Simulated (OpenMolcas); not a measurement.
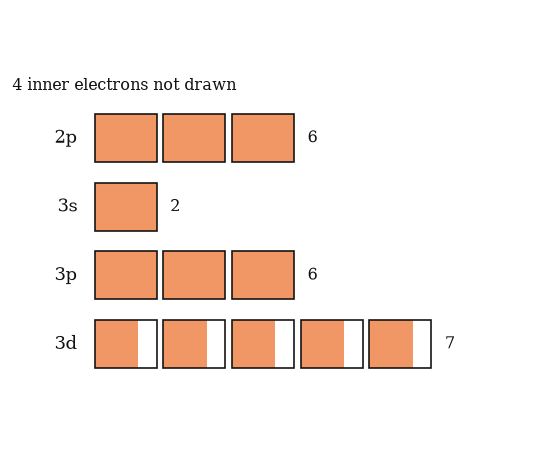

Figure 1. The outer shells of the leading configuration of the lowest level: a box for each of the 2l + 1 orbitals, shaded by the share of the shell that is filled, with the electron count at the right.

## Run report: Ni³⁺, multiconfigurational calculation (part 1 of 2)

System: Ni³⁺, among 6 point charges of −1 e at 1.56 Å, octahedron (Oh), whose field is part of the energies.
Method: state-averaged CASSCF, active space 7 electrons in the shell 3d, basis ANO-RCC-VDZP, DKH2 scalar Hamiltonian, spin-orbit coupling by RASSI with atomic mean-field integrals (OpenMolcas).

### The input
```
&GATEWAY
Coord
1

Ni 0.0 0.0 0.0
Basis=ANO-RCC-VDZP
Group=XYZ
NoMove
AngMom=0.0 0.0 0.0
AMFI
XField
3 Angstrom 0
1.560000 0.000000 0.000000 -1.000000
0.000000 1.560000 0.000000 -1.000000
0.000000 0.000000 1.560000 -1.000000
&SEWARD
&RASSCF
FileOrb=start.orb
Symmetry=1
Spin=4
nActEl=7 0 0
Inactive=3 6
Ras2=5 0
CIRoot=10 10 1
SDav=10
CIMx=300
Iter=120 100
PrWF=0.3
OrbListing=Nothing
MaxOrb=0
>>> COPY $Project.JobIph JOB001
&RASSCF
FileOrb=start.orb
Symmetry=1
Spin=2
nActEl=7 0 0
Inactive=3 6
Ras2=5 0
CIRoot=40 40 1
SDav=40
CIMx=300
Iter=120 100
PrWF=0.3
OrbListing=Nothing
MaxOrb=0
>>> COPY $Project.JobIph JOB002
&RASSI
NrOfJobIphs=2 10 40
1 2 3 4 5 6 7 8 9 10
1 2 3 4 5 6 7 8 9 10 11 12 13 14 15 16 17 18 19 20 21 22 23 24 25 26 27
28 29 30 31 32 33 34 35 36 37 38 39 40
IphNames
JOB001
JOB002
EJob
SpinOrbit
DIPRint=1.0
SOCoupling=1000.0
Subsets=2
Property=9
'ANGMOM' 1 'ANGMOM' 2 'ANGMOM' 3 'MLTPL  1' 1 'MLTPL  1' 2 'MLTPL  1' 3
'AMFI' 1 'AMFI' 2 'AMFI' 3
SOProperty=3
'ANGMOM' 1 'ANGMOM' 2 'ANGMOM' 3
```

The file start.orb holds starting orbitals from an earlier step. A driver script formed the levels outside the program, from RASSI's spin-orbit matrix and the active-space energies, averaged over the components of each term or state.

Hardware: 1 thread of Intel Xeon (Granite Rapids), 16 GiB of memory available, shared host.

Run as:
```bash
OMP_NUM_THREADS=1 MOLCAS_MEM=1689 MOLCAS_PROJECT=a pymolcas a.inp > a.log  # once for each step of the input, in one work folder
```

### Log (extracts)
```
--- SEWARD ---
Basis set label: NI.ANO-RCC...5S4P2D1F.

      Electronic valence basis set:
      ------------------
      Associated Effective Charge  28.000000 au
      Associated Actual Charge     28.000000 au
      Nuclear Model: Point charge

      Shell  nPrim  nBasis  Cartesian Spherical Contaminant
         s      21       5        X
         p      15       4        X
         d      10       2                 X
         f       6       1                 X
                  Relativistic Douglas-Kroll-Hess integrals:
                    - DKH order of Hamiltonian: 2
                    - DKH order of Properties : 0
                  Atomic mean-field integrals
--- RASSCF ---
Wave function specifications:
      -----------------------------

      Number of closed shell electrons          18
      Number of electrons in active shells       7
      Max number of holes in RAS1 space          0
      Max nr of electrons in RAS3 space          0
      Number of inactive orbitals                9
      Number of active orbitals                  5
      Number of secondary orbitals              20
      Spin quantum number                      1.5
      State symmetry                             1
Orbital specifications:
      -----------------------

      Symmetry species                           1   2
                                                ag  au
      Frozen orbitals                            0   0
      Inactive orbitals                          3   6
      Active orbitals                            5   0
      RAS1 orbitals                              0   0
      RAS2 orbitals                              5   0
      RAS3 orbitals                              0   0
      Secondary orbitals                         7  13
      Deleted orbitals                           0   0
      Number of basis functions                 15  19
      Number of CSFs                            10
      Number of root(s) required                10
      Iter CI   SX   CI       RASSCF       Energy    max ROT     max BLB   max BLB  Level Ln srch  Step   QN
          iter iter root      energy       change     param      element    value   shift minimum  type update
 Nr of preliminary CI iterations:   1
      Total energies have been shifted. Add                -1000.00 au
        1   1    6    0  -522.66147222    0.00E+00  -1.66E-01*   6  13 1  6.51E-01*  0.00   0.00    SX    NO
        2   1    6    0  -522.95343010   -2.92E-01*  7.82E-02    6  12 2  4.28E-01*  0.18   0.00    SX    NO
        3   1    5    0  -523.00525361   -5.18E-02*  5.67E-02    5  11 2 -2.10E-01*  0.00   0.00    SX    NO
        4   1    6    0  -523.02070892   -1.55E-02* -4.31E-02    6  12 2  1.65E-01*  0.07   0.00    SX    NO
        5   1    5    0  -523.02910798   -8.40E-03* -1.71E-02    5  11 2 -1.23E-01*  0.00   0.57    LS   YES
        6   1    5    0  -523.04030168   -1.12E-02*  1.67E-03    6  13 1  8.14E-03*  0.00   1.08    QN   YES
        7   1    4    0  -523.04036957   -6.79E-05* -5.42E-05    6  12 2  3.73E-04*  0.00   0.98    QN   YES
        8   1    3    0  -523.04036964   -7.72E-08* -1.18E-05    6  13 1  3.01E-05   0.00   1.09    QN   YES
        9   1    3    0  -523.04036965   -1.34E-09   1.45E-06    6  13 1  4.44E-06   0.00   1.08    QN   YES
      Convergence after  9 iterations
       10   1    3    0  -523.04036965   -1.16E-11   1.45E-06    6  12 2 -4.35E-07   0.00   1.08    QN   YES
      Natural orbitals and occupation numbers for root  1
      sym 1:   1.076171   1.923829   1.000000   1.923829   1.076171
      Natural orbitals and occupation numbers for root  2
      sym 1:   1.078053   1.921947   1.921947   1.078053   1.000000
      Natural orbitals and occupation numbers for root  3
      sym 1:   1.947597   1.052403   1.052403   1.947597   1.000000
::    RASSCF root number  1 Total energy:  -1523.08317926
::    RASSCF root number  2 Total energy:  -1523.08317926
::    RASSCF root number  3 Total energy:  -1523.08317926
::    RASSCF root number  4 Total energy:  -1523.06478345
::    RASSCF root number  5 Total energy:  -1523.06478345
::    RASSCF root number  6 Total energy:  -1523.06478345
::    RASSCF root number  7 Total energy:  -1523.04242544
::    RASSCF root number  8 Total energy:  -1522.97246097
::    RASSCF root number  9 Total energy:  -1522.97246097
::    RASSCF root number 10 Total energy:  -1522.97246097
--- RASSCF ---
Wave function specifications:
      -----------------------------

      Number of closed shell electrons          18
      Number of electrons in active shells       7
      Max number of holes in RAS1 space          0
      Max nr of electrons in RAS3 space          0
      Number of inactive orbitals                9
      Number of active orbitals                  5
      Number of secondary orbitals              20
      Spin quantum number                      0.5
      State symmetry                             1
Orbital specifications:
      -----------------------

      Symmetry species                           1   2
                                                ag  au
      Frozen orbitals                            0   0
      Inactive orbitals                          3   6
      Active orbitals                            5   0
      RAS1 orbitals                              0   0
      RAS2 orbitals                              5   0
      RAS3 orbitals                              0   0
      Secondary orbitals                         7  13
      Deleted orbitals                           0   0
      Number of basis functions                 15  19
      Number of CSFs                            40
      Number of root(s) required                40
      Iter CI   SX   CI       RASSCF       Energy    max ROT     max BLB   max BLB  Level Ln srch  Step   QN
          iter iter root      energy       change     param      element    value   shift minimum  type update
 Nr of preliminary CI iterations:   1
      Total energies have been shifted. Add                -1000.00 au
        1   1    3    0  -522.90136483    0.00E+00  -6.20E-03    7  14 1 -1.74E-02*  0.00   0.00    SX    NO
        2   1    5    0  -522.90159215   -2.27E-04*  3.82E-03    4  12 2 -1.70E-02*  0.00   0.00    SX    NO
        3   1    5    0  -522.90164934   -5.72E-05* -3.31E-03    4  12 2  1.15E-02*  0.00   0.00    SX    NO
        4   1    5    0  -522.90168473   -3.54E-05* -2.68E-03    4  12 2 -9.75E-03*  0.00   0.00    SX    NO
        5   1    5    0  -522.90170878   -2.40E-05*  1.20E-03    4  12 2  7.93E-03*  0.00   0.55    LS   YES
        6   1    4    0  -522.90175697   -4.82E-05*  8.37E-06    7  14 1 -3.88E-05   0.00   1.01    QN   YES
        7   1    3    0  -522.90175697   -1.77E-09   3.62E-07    4  12 2 -3.28E-06   0.00   1.03    QN   YES
      Convergence after  7 iterations
        8   1    3    0  -522.90175697   -7.05E-12   3.62E-07    4  12 2 -5.27E-07   0.00   1.03    QN   YES
      Natural orbitals and occupation numbers for root  1
      sym 1:   1.891789   1.830759   0.343660   1.862237   1.071554
      Natural orbitals and occupation numbers for root  2
      sym 1:   1.892431   1.831402   0.343660   1.860953   1.071554
      Natural orbitals and occupation numbers for root  3
      sym 1:   1.813064   1.205150   1.066554   1.729643   1.185588
::    RASSCF root number  1 Total energy:  -1522.98941871
::    RASSCF root number  2 Total energy:  -1522.98941871
::    RASSCF root number  3 Total energy:  -1522.97827057
::    RASSCF root number  4 Total energy:  -1522.97827057
::    RASSCF root number  5 Total energy:  -1522.97827057
::    RASSCF root number  6 Total energy:  -1522.97808017
::    RASSCF root number  7 Total energy:  -1522.97808017
::    RASSCF root number  8 Total energy:  -1522.97808017
::    RASSCF root number  9 Total energy:  -1522.96930133
::    RASSCF root number 10 Total energy:  -1522.94874400
::    RASSCF root number 11 Total energy:  -1522.94874400
::    RASSCF root number 12 Total energy:  -1522.94874400
::    RASSCF root number 13 Total energy:  -1522.94269506
::    RASSCF root number 14 Total energy:  -1522.94269506
::    RASSCF root number 15 Total energy:  -1522.94269506
::    RASSCF root number 16 Total energy:  -1522.94144798
::    RASSCF root number 17 Total energy:  -1522.94144798
::    RASSCF root number 18 Total energy:  -1522.94144798
::    RASSCF root number 19 Total energy:  -1522.93554086
::    RASSCF root number 20 Total energy:  -1522.93554086
::    RASSCF root number 21 Total energy:  -1522.92476507
::    RASSCF root number 22 Total energy:  -1522.92476507
::    RASSCF root number 23 Total energy:  -1522.92476507
::    RASSCF root number 24 Total energy:  -1522.92472606
::    RASSCF root number 25 Total energy:  -1522.92472606
::    RASSCF root number 26 Total energy:  -1522.92188631
::    RASSCF root number 27 Total energy:  -1522.92188631
::    RASSCF root number 28 Total energy:  -1522.92188631
::    RASSCF root number 29 Total energy:  -1522.84532461
::    RASSCF root number 30 Total energy:  -1522.84532461
```

(Continued in part 2.) Outcome of the run: converged.

Time and hardware: the OpenMolcas run behind this took 6.9 s of wall time on one thread of Intel Xeon 6975P-C (Granite Rapids). The machine was shared, so the time is rough.
